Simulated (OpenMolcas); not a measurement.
## Single-point calculation, with input and output: Si₂NH₆ (charge +1)

- system: Si₂NH₆, charge +1
- method: B3LYP/6-31G*, RKS (OpenMolcas 26.06)

The geometry is that of the parent species in another charge or spin state. The geometry comes from this level: PBE0-D4/def2-TZVP.

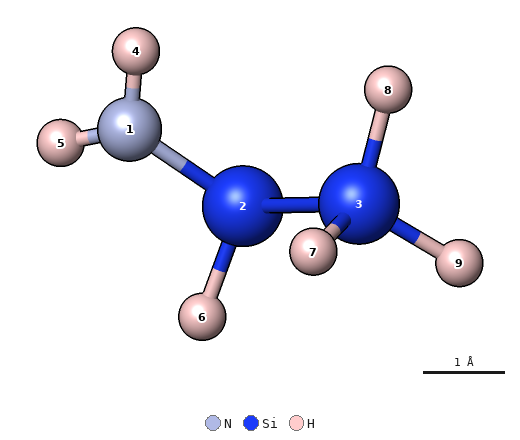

**Figure 1.** The structure as given in the input (ball-and-stick view, seen at a tilt; atoms are numbered from 1 in the order of the input).

Input file
```
&GATEWAY
 BasLib=$CurrDir
 Coord=geom.xyz
 Basis=6-31Gs
 Group=NoSym

&SEWARD
 GridInput
 Grid=UltraFine
 End of Grid

&SCF
 Charge=1
 KSDFT=B3LYP
 Thresholds=1e-10 1e-07 1e-07 1e-05
 PrOrbitals=1 1
```

File geom.xyz
```
9

N     -0.800100     0.840300    -1.401300
Si    -0.412600     0.902100     0.278900
Si     0.627800    -1.077000     0.962500
H     -1.356700     0.089900    -1.777700
H     -0.920900     1.689300    -1.930000
H      0.461600     2.102100     0.448200
H      1.938500    -1.353900     0.307200
H     -0.282400    -2.217000     0.659800
H      0.833300    -1.021900     2.435300
```

Machine: 1 thread of Intel Xeon (Granite Rapids), 64 GiB of memory available, shared host.

Run as:
```bash
export MOLCAS_MEM=1860
pymolcas mol.input > mol.log
```

What the program printed
```
--- Start Module: gateway ---

                                              &GATEWAY

                       available to each process: 1.9 GB of memory, 1 thread

 Basis Set     1 Label: N.6-31GS
 Basis set is read from library:.
 basistype.tbl is not found

 Basis Set     2 Label: SI.6-31GS
 Basis set is read from library:.
 basistype.tbl is not found

 Basis Set     3 Label: H.6-31GS
 Basis set is read from library:.
 basistype.tbl is not found

++    Symmetry information:
      ---------------------

                    Character Table for C1

                             E
                    a        1  x, y, xy, Rz, z, xz, Ry, yz, Rx, I
--

++    Basis set information:
      ----------------------

      Basis set label: N.6-31GS.........

      Electronic valence basis set:
      ------------------
      Associated Effective Charge   7.000000 au
      Associated Actual Charge      7.000000 au
      Nuclear Model: Point charge

      Shell  nPrim  nBasis  Cartesian Spherical Contaminant
         s      10       3        X
         p       4       2        X
         d       1       1        X

      Basis set label: SI.6-31GS.........

      Electronic valence basis set:
      ------------------
      Associated Effective Charge  14.000000 au
      Associated Actual Charge     14.000000 au
      Nuclear Model: Point charge

      Shell  nPrim  nBasis  Cartesian Spherical Contaminant
         s      16       4        X
         p      10       3        X
         d       1       1        X

      Basis set label: H.6-31GS.........

      Electronic valence basis set:
      ------------------
      Associated Effective Charge   1.000000 au
      Associated Actual Charge      1.000000 au
      Nuclear Model: Point charge

      Shell  nPrim  nBasis  Cartesian Spherical Contaminant
         s       4       2        X
--

++    Molecular structure info:
      -------------------------

                    ************************************************
                    **** Cartesian Coordinates / bohr, angstrom ****
                    ************************************************

     Center  Label                x              y              z                     x              y              z
        1      N1              -1.511970       1.587937      -2.648073             -0.800100       0.840300      -1.401300
        2      SI2             -0.779701       1.704722       0.527045             -0.412600       0.902100       0.278900
        3      SI3              1.186370      -2.035235       1.818861              0.627800      -1.077000       0.962500
        4      H4              -2.563791       0.169886      -3.359366             -1.356700       0.089900      -1.777700
        5      H5              -1.740249       3.192314      -3.647171             -0.920900       1.689300      -1.930000
        6      H6               0.872298       3.972393       0.846975              0.461600       2.102100       0.448200
        7      H7               3.663234      -2.558500       0.580524              1.938500      -1.353900       0.307200
        8      H8              -0.533659      -4.189523       1.246841             -0.282400      -2.217000       0.659800
        9      H9               1.574709      -1.931111       4.602050              0.833300      -1.021900       2.435300

                    ***************************************
                    *    InterNuclear Distances / bohr    *
                    ***************************************

               1 N1            2 SI2           3 SI3           4 H4            5 H5            6 H6
    1 N1       0.000000
    2 SI2      3.260557        0.000000
    3 SI3      6.353103        4.418315        0.000000
    4 H4       1.903453        4.543444        6.763158        0.000000
    5 H5       1.903769        4.534276        8.109863        3.145811        0.000000
    6 H6       4.856514        2.823790        6.093833        6.630164        5.256546        0.000000
    7 H7       7.375603        6.157726        2.818181        7.857651        8.952257        7.107242
    8 H8       7.036085        5.943128        2.815433        6.659057        8.938610        8.291772
    9 H9       8.629923        5.947117        2.812079        9.215504       10.260998        7.031738

               7 H7            8 H8            9 H9
    7 H7       0.000000
    8 H8       4.551716        0.000000
    9 H9       4.574738        4.561037        0.000000

                    *******************************************
                    *    InterNuclear Distances / angstrom    *
                    *******************************************

               1 N1            2 SI2           3 SI3           4 H4            5 H5            6 H6
    1 N1       0.000000
    2 SI2      1.725412        0.000000
    3 SI3      3.361917        2.338071        0.000000
    4 H4       1.007264        2.404287        3.578909        0.000000
    5 H5       1.007431        2.399436        4.291555        1.664691        0.000000
    6 H6       2.569956        1.494285        3.224718        3.508532        2.781644        0.000000
    7 H7       3.903001        3.258529        1.491317        4.158090        4.737330        3.760991
    8 H8       3.723336        3.144968        1.489863        3.523821        4.730108        4.387817
    9 H9       4.566759        3.147079        1.488088        4.876635        5.429886        3.721035

               7 H7            8 H8            9 H9
    7 H7       0.000000
    8 H8       2.408665        0.000000
    9 H9       2.420847        2.413597        0.000000

                    **************************************
                    *    Valence Bond Angles / degree    *
                    **************************************
                          Atom centers                 Phi
                      4 H4       1 N1       5 H5       111.44
                      7 H7       3 SI3      8 H8       107.79
                      7 H7       3 SI3      9 H9       108.69
                      8 H8       3 SI3      9 H9       108.29
--

            Nuclear Potential Energy            142.94316390 au

--- Stop Module: gateway /rc=_RC_ALL_IS_WELL_ ---

--- Start Module: seward ---

                                              &SEWARD

                       available to each process: 1.9 GB of memory, 1 thread

               SEWARD will generate:
                  Multipole Moment integrals up to order  2
                  Kinetic Energy integrals
                  Nuclear Attraction integrals (point charge)
                  One-Electron Hamiltonian integrals
                  Velocity integrals
                  Orbital angular momentum around ( -0.1120   0.1531   0.3792 )
                  Velocity quadrupole around ( -0.1120   0.1531   0.3792 )
                  Two-Electron Repulsion integrals

                   Integrals are discarded if absolute value <: 1.00E-14
                   Integral cutoff threshold is set to       <: 1.00E-16

            Nuclear Potential Energy            142.94316390 au

      Basis set specifications :
      Symmetry species         a
      Basis functions           65

--- Stop Module: seward /rc=_RC_ALL_IS_WELL_ ---

--- Start Module: scf ---

                                                &SCF

                       available to each process: 1.9 GB of memory, 1 thread

 ###############################################################################
 ###     Minimized-density-differences option turned off!                    ###
 ###############################################################################
++    Input section:
      --------------

      Header of the integral files:

      Cartesian coordinates in angstrom:
      -----------------------------------------------------
      No.  Label        X            Y            Z
      -----------------------------------------------------
       1   N1        -0.80010000   0.84030000  -1.40130000
       2   SI2       -0.41260000   0.90210000   0.27890000
       3   SI3        0.62780000  -1.07700000   0.96250000
       4   H4        -1.35670000   0.08990000  -1.77770000
       5   H5        -0.92090000   1.68930000  -1.93000000
       6   H6         0.46160000   2.10210000   0.44820000
       7   H7         1.93850000  -1.35390000   0.30720000
       8   H8        -0.28240000  -2.21700000   0.65980000
       9   H9         0.83330000  -1.02190000   2.43530000
      -----------------------------------------------------
      Nuclear repulsion energy =  142.94316390
--

++    Orbital specifications:
      -----------------------

      Symmetry species               1
                                     a
      Frozen orbitals                0
      Aufbau                        20
      Start temperature = 0.500
      End temperature   = 0.010
      Temperature Factor= 0.460
      Deleted orbitals               0
      Total number of orbitals      65
      Number of basis functions     65
--

      Molecular charge                           1.000

      Numerical integration parameters
      --------------------------------
      Radial quadrature type:                         MHL
      Size of radial grid:                            99
      Lebedev angular grid:                           41
      Angular grid pruned with the crowding factor:  1.00E+10
                                 and fading factor:  1.00E+01
      Screening threshold for integral computation:   1.00E-11
      Radial quadrature accuracy:                     1.00E-25
      Maximum batch size:                             128
      AO values are stored on disk
      The same grid will be used for all iterations.

      DFT functional specifications
      -----------------------------
      Using Libxc version: 6.2.2
      Please cite the following reference:
      S. Lehtola, C. Steigemann, M. J.T. Oliveira, and M. A.L. Marques.,  SoftwareX 7, 1–5 (2018) doi:10.1016/j.softx.2017.11.002

      * B3LYP

++    Optimization specifications:
      ----------------------------

      SCF Algorithm: Conventional
      D(i)-D(i-1) density differences are used
      Number of density matrices in core                 5
      Maximum number of NDDO SCF iterations            400
      Maximum number of HF SCF iterations              400
      Threshold for SCF energy change             1.00E-10
      Threshold for density matrix                1.00E-07
      Threshold for Fock matrix                   1.00E-07
      Threshold for linear dependence             1.00E-09
      Threshold at which DIIS is turned on        1.50E-01
      Maximum depth in the DIIS procedure                5
      Maximum depth in the BFGS Hessian update          30
      Threshold at which QNR/C2DIIS is turned on  7.50E-02
      Threshold for Norm(delta) (QNR/C2DIIS)      1.00E-05
      All orbitals punched on: SCFORB
--

      Input vectors read from INPORB
      Orbital file label: *Guess orbitals

++ Convergence information
                                   B3LYP      iterations: Energy and convergence statistics

Iter     Tot. B3LYP      One-elec.       Two-elec.     Energy      Max Dij or  Max Fij      DNorm      TNorm      AccCon     Time
         Energy          Energy          Energy        Change      Delta Norm                                                in Sec.
   1  -633.110506799 -1187.758366522   411.704695825   0.00E+00    1.37E-01*   3.96E-01*    9.30E+00   2.02E+02   None         1.
   2  -633.895331853 -1192.598897244   415.760401492  -7.85E-01*   7.30E-02*   1.05E-01*    1.37E+01   2.04E+02   EDIIS        1.
   3  -635.973896704 -1191.565912292   412.648851689  -2.08E+00*   5.31E-01*   1.43E-01*    1.11E+01   2.03E+02   EDIIS        1.
   4  -635.229762075 -1203.415577938   425.242651965   7.44E-01*   1.47E-01*   1.45E-01*    4.33E+00   2.08E+02   EDIIS        1.
   5  -637.003170162 -1196.303172698   416.356838638  -1.77E+00*   4.02E-01*   9.19E-02*    2.98E+00   2.04E+02   EDIIS        1.
   6  -636.974189447 -1197.235279042   417.317925697   2.90E-02*   7.58E-02*   3.98E-02*    1.38E+00   2.05E+02   EDIIS        1.
   7  -637.055708895 -1196.347754061   416.348881267  -8.15E-02*   1.91E-01*   2.14E-02*    3.85E-01   2.04E+02   EDIIS        1.
   8  -637.044887060 -1196.998422130   417.010371172   1.08E-02*   4.09E-02*   1.03E-02*    3.92E-01   2.05E+02   EDIIS        1.
   9  -637.058393636 -1196.670550998   416.668993463  -1.35E-02*   1.84E-02*   6.49E-03*    1.27E-01   2.04E+02   EDIIS        1.
  10  -637.058963202 -1196.514419650   416.512292550  -5.70E-04*   1.12E-02*   2.52E-03*    5.66E-02   2.04E+02   EDIIS        1.

       Fermi aufbau procedure completed!
      nOcc=   20

  11  -637.059178280 -1196.589878934   416.587536756  -2.15E-04*   2.60E-03*   6.87E-04*    2.60E-02   2.04E+02   c2DIIS       1.
  12  -637.059248584 -1196.571331073   416.568918591  -7.03E-05*   3.03E-03*   3.00E-04*    1.37E-02   2.04E+02   QNRc2DIIS    1.
  13  -637.059248639 -1196.565264512   416.562851975  -5.49E-08*   1.52E-03*   3.03E-04*    1.34E-02   2.04E+02   QNRc2DIIS    1.
  14  -637.059252129 -1196.567962920   416.565546893  -3.49E-06*   2.85E-05*   4.61E-06*    6.64E-03   2.04E+02   QNRc2DIIS    1.
  15  -637.059252130 -1196.568138267   416.565722238  -1.27E-09*   3.52E-06    5.84E-07*    1.30E-04   2.04E+02   QNRc2DIIS    1.
  16  -637.059252130 -1196.568125497   416.565709468  -5.00E-12    1.68E-06    4.51E-07*    1.15E-05   2.04E+02   QNRc2DIIS    1.
  17  -637.059252130 -1196.568113984   416.565697955  -3.41E-12    4.05E-07    1.18E-07*    5.04E-06   2.04E+02   QNRc2DIIS    1.
  18  -637.059252130 -1196.568121047   416.565705019  -2.27E-13    8.97E-08    1.30E-08     1.59E-06   2.04E+02   QNRc2DIIS    1.

       Convergence after  18 Iterations
--

 *****************************************************************************************************************************
 *                                             SCF/KS-DFT Program, Final results                                             *
 *                                                       Final Results                                                       *
 *****************************************************************************************************************************

::    Total KS-DFT energy                            -637.0592521303
      One-electron energy                           -1196.5681210475
      Two-electron energy                             416.5657050186
      Nuclear repulsion energy                        142.9431638986
      Kinetic energy (interpolated)                   634.3828833310
      Virial theorem                                    1.0042188541
      Total spin, S(S+1)                                0.0000000000
      Total spin, S                                     0.0000000000
      Max non-diagonal density matrix element           0.0000000596
      Max non-diagonal Fock matrix element              0.0000000043

      All orbitals with orbital energies smaller than  E(LUMO)+0.5 are printed

++    Molecular orbitals:
      -------------------

      Title: RKS-DFT orbitals

      Molecular orbitals for symmetry species 1: a

          Orbital            1         2         3         4         5         6         7         8         9        10
          Energy          -66.4014  -66.3178  -14.5841   -5.5488   -5.4728   -3.9111   -3.9057   -3.9038   -3.8327   -3.8298
          Occ. No.          2.0000    2.0000    2.0000    2.0000    2.0000    2.0000    2.0000    2.0000    2.0000    2.0000

          Orbital           11        12        13        14        15        16        17        18        19        20
          Energy           -3.8296   -1.0946   -0.7771   -0.7339   -0.7071   -0.6166   -0.5416   -0.5278   -0.5240   -0.5124
          Occ. No.          2.0000    2.0000    2.0000    2.0000    2.0000    2.0000    2.0000    2.0000    2.0000    2.0000

          Orbital           21        22        23        24        25        26        27        28        29        30
          Energy           -0.3401   -0.2005   -0.1552   -0.1425   -0.0959   -0.0814   -0.0767   -0.0625   -0.0362    0.0115
          Occ. No.          0.0000    0.0000    0.0000    0.0000    0.0000    0.0000    0.0000    0.0000    0.0000    0.0000

          Orbital           31        32        33        34        35        36
          Energy            0.0483    0.0534    0.0735    0.0789    0.0898    0.1353
          Occ. No.          0.0000    0.0000    0.0000    0.0000    0.0000    0.0000

--

++    Molecular charges:
      ------------------

      Mulliken charges per centre and basis function type
      ---------------------------------------------------

                N1      SI2     SI3     H4      H5      H6      H7      H8      H9
      1s       3.6239  5.4101  5.3590  0.5938  0.5879  0.9685  0.9650  0.9947  0.9868
      2px      1.5038  2.5175  2.7980  0.0000  0.0000  0.0000  0.0000  0.0000  0.0000
      2pz      1.2720  2.5176  2.8371  0.0000  0.0000  0.0000  0.0000  0.0000  0.0000
      2py      1.3150  2.8650  2.6580  0.0000  0.0000  0.0000  0.0000  0.0000  0.0000
      d200    -0.0120 -0.0161  0.0157  0.0000  0.0000  0.0000  0.0000  0.0000  0.0000
      d110     0.0052  0.0336  0.0348  0.0000  0.0000  0.0000  0.0000  0.0000  0.0000
      d101     0.0024  0.0210  0.0213  0.0000  0.0000  0.0000  0.0000  0.0000  0.0000
      d020     0.0180  0.0199  0.0022  0.0000  0.0000  0.0000  0.0000  0.0000  0.0000
      d011     0.0057  0.0184  0.0072  0.0000  0.0000  0.0000  0.0000  0.0000  0.0000
      d002     0.0076  0.0144  0.0268  0.0000  0.0000  0.0000  0.0000  0.0000  0.0000
      Total    7.7417 13.4014 13.7602  0.5938  0.5879  0.9685  0.9650  0.9947  0.9868

      N-E     -0.7417  0.5986  0.2398  0.4062  0.4121  0.0315  0.0350  0.0053  0.0132

      Total electronic charge=   40.000000

      Total            charge=    1.000000
--

++    Molecular properties:
      ---------------------

      Charge (e):
                      =    1.0000
      Dipole Moment (debye):
      Origin of the operator (angstrom)=   -0.0593    0.0810    0.2007
                   X= -2.0758E+00               Y=  2.1139E+00               Z= -1.3775E+00           Total=  3.2672E+00
      Center of Charge (angstrom)
                     X=   -0.49142728               Y=    0.52109784               Z=   -0.08610760
      Quadrupole Moment (debye*angstrom):
      Origin of the operator (angstrom)=   -0.0593    0.0810    0.2007
                  XX= -2.6626E+01              XY= -4.0052E+00              XZ=  4.6678E+00              YY= -2.4155E+01
                  YZ= -3.1221E+00              ZZ= -2.3245E+01
      In traceless form (debye*angstrom)
                  XX= -2.9266E+00              XY= -6.0078E+00              XZ=  7.0017E+00              YY=  7.8058E-01
                  YZ= -4.6831E+00              ZZ=  2.1460E+00
--

--- Stop Module: scf /rc=_RC_ALL_IS_WELL_ ---
--- Module scf spent 12 seconds ---

.##################.
.# Happy landing! #.
.##################.

    Timing: Wall=13.59 User=11.36 System=2.22
```

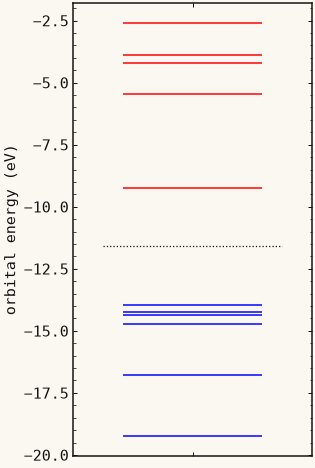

**Figure 2.** Orbital energies near the frontier; the dotted line parts filled from empty levels, and levels within 0.02 eV of each other stand side by side. Highest filled −13.94 eV, lowest empty −9.26 eV, 4.68 eV apart.

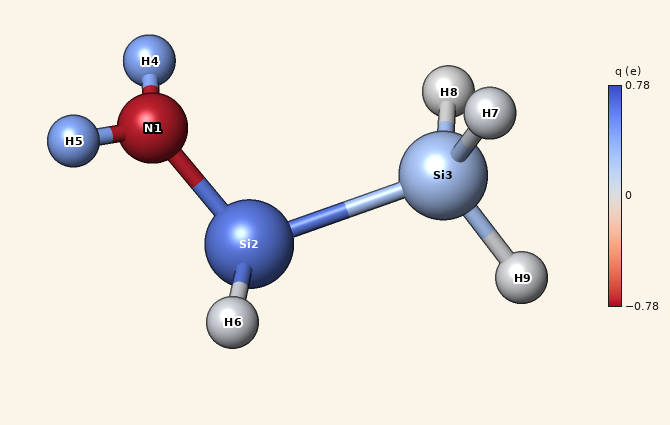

**Figure 3.** Mulliken charges, as the colour of each atom (ball-and-stick view, seen at a tilt; atoms are numbered from 1 in the order of the input). By element: N −0.74, Si +0.24 to +0.60 and H +0.01 to +0.41 e.

Key numbers

```csv
quantity,value
outcome,converged
total energy,−637.059252 hartree
basis functions,65
HOMO,−13.94 eV
LUMO,−9.26 eV
wall time,14 s
peak memory,0.4 GiB
```
